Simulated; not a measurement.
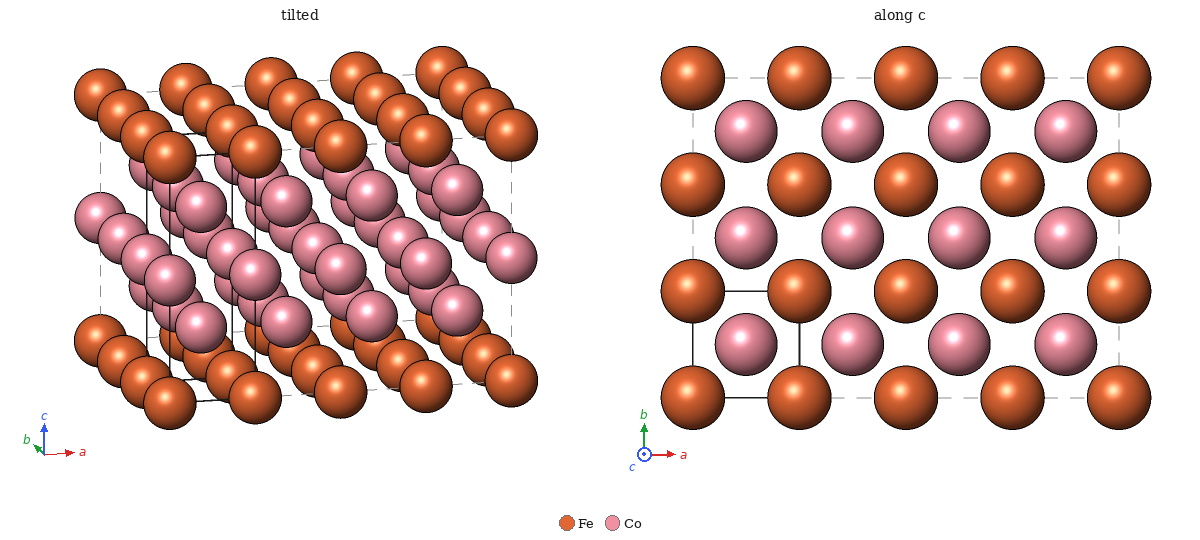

Spheres-only representation of a periodic structure, projected slightly off an axis and along the c axis. One conventional unit cell is drawn solid; the view covers 4×3×1 cells. Cell: a = 2.466 Å, b = 2.466 Å, c = 7.063 Å, α = 90.00°, β = 90.00°, γ = 90.00°.

Give a description of the structure.

- Its composition is FeCo3.
- The structure has P4/mmm (No. 123) symmetry and a primitive tetragonal lattice.
- There are 4 atoms in the cell: 1 Fe, 3 Co.
- Fe is coordinated by eight Co and four Fe in a cuboctahedral arrangement (about 2.5 Å to Co, 2.5 Å to Fe). Co takes two kinds of site: 2h with eight Co and four Fe in a cuboctahedral arrangement (about 2.5 Å to Co, 2.5 Å to Fe); 1b with twelve Co in a cuboctahedral arrangement at about 2.5 Å.

The structure was taken from a structure listed in the Materials Project. Earlier steps of the study, as a rule a relaxation of our own, may have changed the cell and positions, so they can lie some per cent off the listed ones. The program was used for an electronic-structure calculation on it.
